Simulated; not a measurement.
# Predicting a coupling of Ta2NiO6 from a short series in U

One exchange coupling of Ta2NiO6 was computed for several values of U. Fit a simple law to all rows but one, and predict the row left out.

Method: PBEsol with U = 6 eV on Ni d; plane-wave spin-polarised DFT, collinear, default PAW files, exchange couplings from one run's states.

In doubt: couplings from runs with rigid moments are approximate, which bears on exchange couplings and what follows from them.

**1. Set-up**

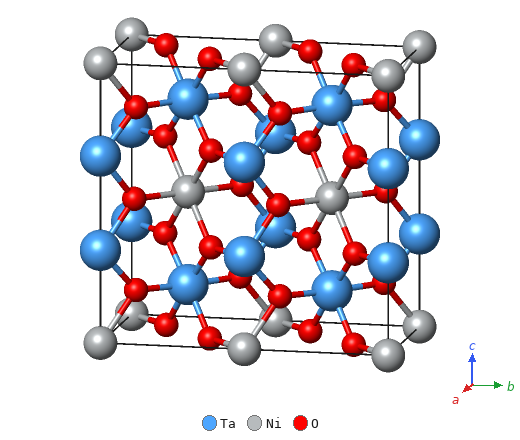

The starting structure, seen slightly off an axis (tantalum blue, nickel light grey, oxygen red). Some periodic images of atoms are drawn too.

**2. The reference run**

input.yaml reads:

```yaml
crystal:
  lattice:
    - [4.7219, 0.0, 0.0]
    - [0.0, 9.4438, 0.0]
    - [0.0, 0.0, 9.15]
  atoms:
    - { symbol: Ta, position: [0.0, 0.0, 0.3316] }
    - { symbol: Ta, position: [0.0, 0.5, 0.3316] }
    - { symbol: Ta, position: [0.5, 0.25, 0.8316] }
    - { symbol: Ta, position: [0.5, 0.75, 0.8316] }
    - { symbol: Ta, position: [0.5, 0.25, 0.1684] }
    - { symbol: Ta, position: [0.5, 0.75, 0.1684] }
    - { symbol: Ta, position: [0.0, 0.0, 0.6684] }
    - { symbol: Ta, position: [0.0, 0.5, 0.6684] }
    - { symbol: Ni, position: [0.0, 0.0, 0.0], spin: 1.7 }
    - { symbol: Ni, position: [0.0, 0.5, 0.0], spin: -1.7 }
    - { symbol: Ni, position: [0.5, 0.25, 0.5], spin: 1.7 }
    - { symbol: Ni, position: [0.5, 0.75, 0.5], spin: -1.7 }
    - { symbol: O, position: [0.307, 0.1535, 0.0] }
    - { symbol: O, position: [0.307, 0.6535, 0.0] }
    - { symbol: O, position: [0.193, 0.4035, 0.5] }
    - { symbol: O, position: [0.193, 0.9035, 0.5] }
    - { symbol: O, position: [0.693, 0.3465, 0.0] }
    - { symbol: O, position: [0.693, 0.8465, 0.0] }
    - { symbol: O, position: [0.807, 0.0965, 0.5] }
    - { symbol: O, position: [0.807, 0.5965, 0.5] }
    - { symbol: O, position: [0.297, 0.1485, 0.327] }
    - { symbol: O, position: [0.297, 0.6485, 0.327] }
    - { symbol: O, position: [0.203, 0.3985, 0.827] }
    - { symbol: O, position: [0.203, 0.8985, 0.827] }
    - { symbol: O, position: [0.703, 0.3515, 0.327] }
    - { symbol: O, position: [0.703, 0.8515, 0.327] }
    - { symbol: O, position: [0.797, 0.1015, 0.827] }
    - { symbol: O, position: [0.797, 0.6015, 0.827] }
    - { symbol: O, position: [0.797, 0.1015, 0.173] }
    - { symbol: O, position: [0.797, 0.6015, 0.173] }
    - { symbol: O, position: [0.703, 0.3515, 0.673] }
    - { symbol: O, position: [0.703, 0.8515, 0.673] }
    - { symbol: O, position: [0.203, 0.3985, 0.173] }
    - { symbol: O, position: [0.203, 0.8985, 0.173] }
    - { symbol: O, position: [0.297, 0.1485, 0.673] }
    - { symbol: O, position: [0.297, 0.6485, 0.673] }
magnetization:
  spin_polarized: true
kpoints:
  mp_grid: { grid: [6, 3, 4] }
  band_path:
    path:
      - [0.0, 0.0, 0.0]
      - [0.5, 0.0, 0.0]
      - [0.5, 0.5, 0.0]
      - [0.0, 0.0, 0.0]
      - [0.0, 0.0, 0.5]
      - [0.5, 0.5, 0.5]
      - [0.0, 0.5, 0.0]
    npoints: 11
hamiltonian:
  xc: pbesol
  hubbard:
    sites: [{ species: Ni, l: d, u_eff: 6.0, starting_ns: occupation_matrices }]
scf:
  occupations: { method: fermi_dirac, width: 0.1 }
  lower_state_search: "off"
output:
  write_bands: true
  eigenstates:
    nscf_kmesh: { grid: [6, 3, 4] }
    top_band: c240
    exchange_couplings: { magnetic: [{ species: Ni }], moments: rigid }
checkpoint:
  read: ground.run
```

The run is started by

```
$ dft run input.yaml --threads 32 --pin off --max-ram 143360MiB --backend cuda --events-out ev --progress --plain --runs-dir out
```

Numbers of over 12 decimals in the logs are rounded to 6 here.

The log of the run:

```text
Warning: checkpoint.read: this deck types DFT+U occupations (hamiltonian.hubbard.sites[].starting_ns) that are not shown to be those of the saved run. The run lays them and its moments on the saved charge alone, without the saved matrices and orbitals. Where it can, it adopts starting moments for atoms that the deck gives none. It can end on another state than the saved one. A deck that types no starting_ns takes the saved state as far as its other differences allow
[...]
k-point 23 ↓: bands = ["-93.7306", "-93.7306", "-91.5465", "-91.5465", "-57.9503", "-57.9503", "-57.9492", "-57.9492", "-57.9390", "-57.9390", "-57.9378", "-57.9378", "-54.3426", "-54.3426", "-54.2222", "-54.2222", "-54.1592", "-54.1592", "-52.1632", "-52.1632", "-52.0838", "-52.0838", "-52.0757", "-52.0757", "-24.7634", "-24.7634", "-24.7589", "-24.7589", "-24.5683", "-24.5683", "-24.5508", "-24.5508", "-24.5481", [...]
Occupation matrices written to <dir>
[key lines of the parts left out:]
SCF converged after 15 iterations
```

Run time: 17 s. Hardware: 1 × NVIDIA GB200 with 32 threads of Arm Neoverse V2, shared host; peak memory 3.9 GiB.

The state is antiferromagnetic, the couplings are taken by the formula for rigid moments, and E = −Σ J_ij e_i·e_j over ordered pairs of unit vectors. The series follows the Ni–Ni pairs at 6.68 Å that are the strongest in this run (other pairs at that distance have 0.0804 to 0.0804 meV and are not followed). The other runs read the same saved state with another U_eff and converge it again.

**3. The series**

| U (eV) | J (meV) | mean-field temperature (K) | largest moment (μB) | cheapest rotation on the mesh | gap |
| --- | --- | --- | --- | --- | --- |
| 0 | -4.605 | 73.6 | 1.52 | negative | open |
| 3.6 | ? | ? | ? | ? | ? |
| 6 | -1.274 | 20.4 | 1.69 | negative | open |
| 8.4 | -0.7964 | 12.8 | 1.74 | negative | open |

The cheapest rotation is the lowest energy of a small turn of the moments; a negative one marks a state that is not the lowest by its couplings. Wanted: J at U = 3.6 eV.

**4. The fit**

As a first guess: antiferromagnetic exchange by virtual hops, direct or through an anion, goes as t²/(U + Δ) in its simplest form, with a hopping t and an offset Δ that U does not change. Then 1/|J| is a straight line in U: 1/|J| = a + b U.

| x = U | y = 1/\|J\| | x − x̄ | y − ȳ | fit |
| --- | --- | --- | --- | --- |
| 0 | 0.2172 | -4.8 | -0.535 | 0.1859 |
| 6 | 0.7849 | 1.20 | 0.0324 | 0.8942 |
| 8.4 | 1.256 | 3.60 | 0.503 | 1.178 |

With x̄ = 4.8 and ȳ = 0.7526, least squares gives b = Σ(x − x̄)(y − ȳ)/Σ(x − x̄)² = 0.1181 and a = ȳ − b x̄ = 0.1859. At x = 3.6 the line gives y = 0.6109, so J = -1.64 meV.

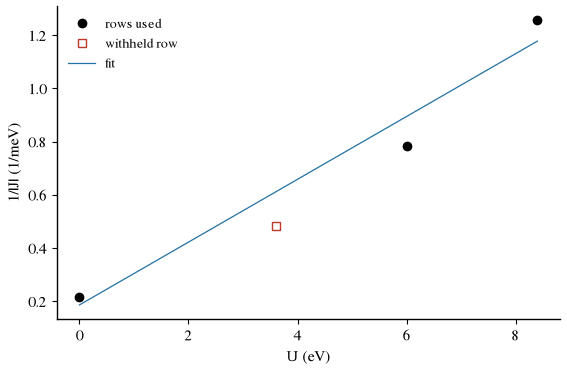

The straight-line fit, with the withheld run beside it.

**5. Results**

```yaml
j_predicted_by_the_fit: -1.64 meV
j_of_the_withheld_run: -2.07 meV
mean_field_temperature_of_the_withheld_run: 33.2 K
largest_moment_of_the_withheld_run: 1.63 μB
its_cheapest_rotation_and_gap: negative, open
```

What this shows: The fit predicts -1.64 meV, and the withheld run gave -2.07 meV: a miss of 21 %. The line holds the rows used within 17 % of J, so the simple law is only rough over this range. No offset Δ is read from this fit. In 4 of the 4 runs the program gave no Tyablikov temperature (state not lowest). In every row the state is not the lowest by its own couplings, so another order may lie lower. Where the cheapest rotation is negative the state is not the lowest by its own couplings, or nearly so, and the mean-field temperature can be that of another order; the fit is made on J alone.

Caveats: Couplings at rigid moments can miss size and sign. Temperatures are mean-field values for classical spins, which lie above the model's own transition. Against total energies, these couplings put the other orders at 4.2 meV («antiferro +−», self-consistent 4.0), 4.7 meV («antiferro q=(0,0,1/2) +−+−», self-consistent 4.1), 5.3 meV («ferro ++», self-consistent 4.2) and 4.8 meV («antiferro q=(1/2,1/2,0) +−+−», self-consistent 4.3) a magnetic atom above «antiferro q=(0,1/2,0) +−+−» (free energies at a smearing of 0.1 eV; pairs out to 10.6 Å, the last 1 Å of which moves the sums by up to 0.0046 meV; q in fractions of the reciprocal vectors of the smallest cell). The cell is a database entry; whether it is the phase that this substance takes at low temperature was not checked, so the results belong to this structure alone. The program's own search for lower states was off in the run that this rests on.

[Logs and program files are shortened in this print: banners, set-up blocks, solver, clock and traceback lines can be left out without a mark of their own.]

[Logs are printed without paths, hosts, clocks, repeated set-up lines and the standing remarks that a program may print on its own settings, such as how far it seeks lower states.]

[Hosts, paths, dates, database ids (printed as entryN), source tags and the programs' standing remarks are cut or masked in the printed files.]

[Where a cell is said to come from a database of computed structures, the database is the Materials Project.]
